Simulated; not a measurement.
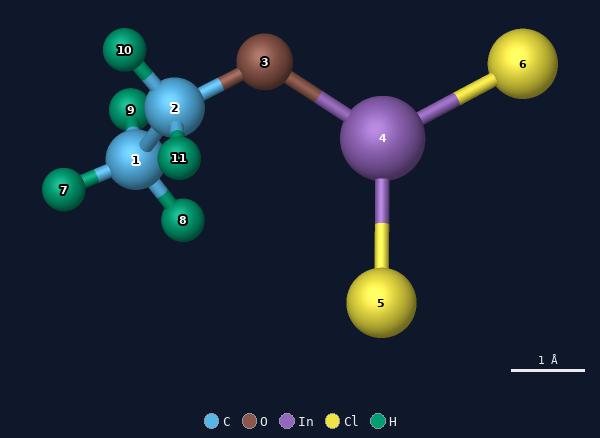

*The structure as given in the input (ball-and-stick view, seen at a tilt; atoms are numbered from 1 in the order of the input). Sticks mark near contacts.*

**Single-point calculation, with input and output: C2H5Cl2InO**

System: C2H5Cl2InO, multiplicity 5.
Method: UKS CAM-B3LYP-d3bj/def2-mTZVP.

Some settings of this run were made unusual or wrong on purpose. The geometry comes from this level: PBE0-D4/def2-TZVP. Figures and captions count atoms from 1; the log counts them from 0 in places.

Input
```yaml
crystal:
  periodic: [false, false, false]
  atoms:
    - {symbol: C, position_ang: [0.024840, -1.363318, 0.549761]}
    - {symbol: C, position_ang: [1.005253, -0.225061, 0.378862]}
    - {symbol: O, position_ang: [0.405366, 1.042185, 0.565504]}
    - {symbol: In, position_ang: [-0.874139, 1.749908, -0.740190]}
    - {symbol: Cl, position_ang: [-1.125260, 0.699726, -2.782786]}
    - {symbol: Cl, position_ang: [-2.049571, 3.662285, -0.272118]}
    - {symbol: H, position_ang: [0.532791, -2.328489, 0.475255]}
    - {symbol: H, position_ang: [-0.743846, -1.339012, -0.230869]}
    - {symbol: H, position_ang: [-0.464769, -1.304604, 1.524216]}
    - {symbol: H, position_ang: [1.795852, -0.297225, 1.134715]}
    - {symbol: H, position_ang: [1.493484, -0.296374, -0.602350]}
basis:
  gaussian: {orbitals: def2-mTZVP}
magnetization: {spin_polarized: true, initial_magnetization: 4}
hamiltonian: {xc: {name: CAM-B3LYP}, dispersion: d3bj}
output: {forces: true}
```

Run as:
```bash
dft run in.yaml --threads 4 --pin off --events-out ev --progress --plain --max-ram 11315MiB
```

Output
```
Functional definition: CAM-B3LYP
  name "CAM-B3LYP"
  cite "Yanai, Tew & Handy, Chem. Phys. Lett. 393, 51 (2004) doi:10.1016/j.cplett.2004.06.011"
  cite "Iikura, Tsuneda, Yanai & Hirao, J. Chem. Phys. 115, 3540 (2001) doi:10.1063/1.1383587"
  cite "Becke, Phys. Rev. A 38, 3098 (1988) doi:10.1103/PhysRevA.38.3098"
  cite "Lee, Yang & Parr, Phys. Rev. B 37, 785 (1988) doi:10.1103/PhysRevB.37.785"
  cite "Vosko, Wilk & Nusair, Can. J. Phys. 58, 1200 (1980) doi:10.1139/p80-159"
  parameter alpha = 0.19
  parameter beta = 0.46
  parameter omega = 0.33/bohr
  parameter ac = 0.81
  # Exact exchange under (alpha + beta erf(omega r))/r, Becke's under what is left of 1/r.
  exchange = (1 - alpha - beta)*b88_x + beta*b88_x_sr(omega) + alpha*exact_x + beta*exact_x_lr(omega)
  correlation = (1 - ac)*vwn5_c + ac*lyp_c
1551 factors; integrals over basis functions are off by at most 1.1e-3 eV
448 factors; integrals over basis functions are off by at most 1.4e-5 eV
mean field evaluation 1: about -34397.6996 eV, gradient 5.3e1 eV
mean field evaluation 2: about -34264.2165 eV, gradient 1.5e2 eV
mean field evaluation 4: about -34398.2859 eV, gradient 5.4e1 eV
mean field evaluation 8: about -34414.5214 eV, gradient 6.5e0 eV
mean field evaluation 16: about -34414.8896 eV, gradient 1.1e-1 eV
mean field evaluation 32: about -34414.8944 eV, gradient 5.3e-3 eV
mean field evaluation 64: about -34414.8939 eV, gradient 1.5e-4 eV
mean field -34414.89459833 eV, -1264.7240492354 hartree, gradient 5.4e-9 eV, S^2 6.011042; 6 other end points of the search recorded, 0 dependent functions left out
the calculation of the forces begins
reference -34414.89475757 eV, -1264.7240550872 hartree; 42, 38 occupied and 115, 119 virtual orbitals, 1551 factors
Total energy: -34415.14680715 eV, -1264.7333177383 hartree
Atom 0 at     0.024840    -1.363318     0.549761 Å, force    -1.126472    -0.331062    -0.192524 eV/Å
Atom 1 at     1.005253    -0.225061     0.378862 Å, force     1.409075     0.466721     1.053365 eV/Å
Atom 2 at     0.405366     1.042185     0.565504 Å, force     3.631381    -3.085249     3.138175 eV/Å
Atom 3 at    -0.874139     1.749908    -0.740190 Å, force    -1.251757     0.479584    -1.799889 eV/Å
Atom 4 at    -1.125260     0.699726    -2.782786 Å, force    -0.427360    -1.372384    -2.704803 eV/Å
Atom 5 at    -2.049571     3.662285    -0.272118 Å, force    -2.095002     3.252363     0.684908 eV/Å
Atom 6 at     0.532791    -2.328489     0.475255 Å, force     0.239500     0.289573     0.030826 eV/Å
Atom 7 at    -0.743846    -1.339012    -0.230869 Å, force     0.117671     0.015412     0.262117 eV/Å
Atom 8 at    -0.464769    -1.304604     1.524216 Å, force     0.044136    -0.008155    -0.149846 eV/Å
Atom 9 at     1.795852    -0.297225     1.134715 Å, force    -0.127647    -0.082767    -0.122212 eV/Å
Atom 10 at     1.493484    -0.296374    -0.602350 Å, force    -0.413525     0.375963    -0.200117 eV/Å
Dipole moment:     0.572201    -0.680867     0.578901 e Å
```

Outcome

- outcome: converged
- total energy: −34415.1468 eV
- mean-field energy: −34414.8948 eV
- dispersion energy: −0.2520 eV
- ⟨S²⟩: 6.011
- SCF solution under orbital rotations: stable
- largest force (length of the vector): 5.706 eV/Å
- dipole moment: 5.10 D
- hardware: 4 threads of Arm Neoverse V2, 23 GiB of memory available, shared host
- wall time: 57 s (CPU time 3.7 min)
- peak memory: 0.98 GiB

What went wrong

A setting was made wrong on purpose: spin. The program still converged, but the numbers can't be taken as results for the intended system.
